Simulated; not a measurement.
# ZnCu: why a crystal expands when it is heated

ZnCu, cubic, space group Pm3̄m (No. 221). Phonons at six volumes (PBEsol) give the vibrational free energy that is added to the static energy. Triangles mark the minima; the curves are shifted so that they don't overlap.

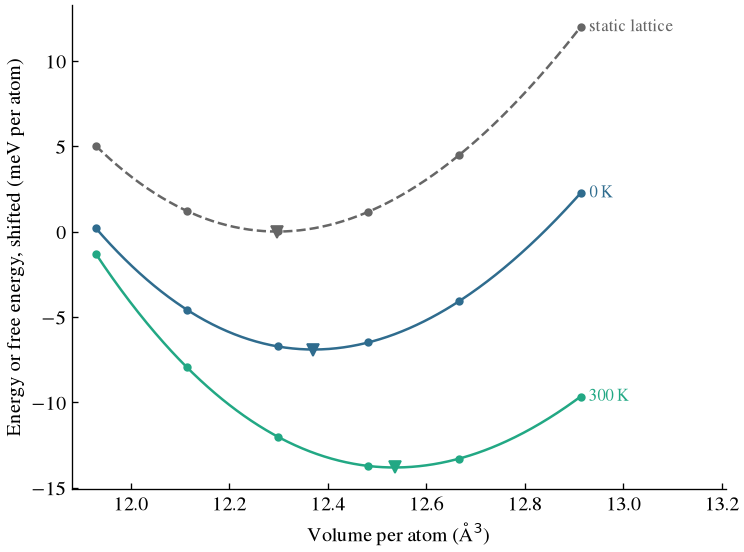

Zero-point vibrations alone move the best volume from 12.30 to 12.37 Å³ per atom, by 0.60 %. At 300 K the minimum lies at 12.54 Å³, 1.3 % above that at 0 K. Where phonons soften on expansion, a larger volume gains entropy, and with temperature that outweighs the elastic cost.

Unless a measurement is named, the values are calculated.

The run (DFPT phonons, PBEsol, ZnCu, 2 atoms, k-mesh 16×16×16, cutoff 420 eV, q-mesh 4×4×4) took 14 min on 4 threads of Arm Neoverse N1, shared host.
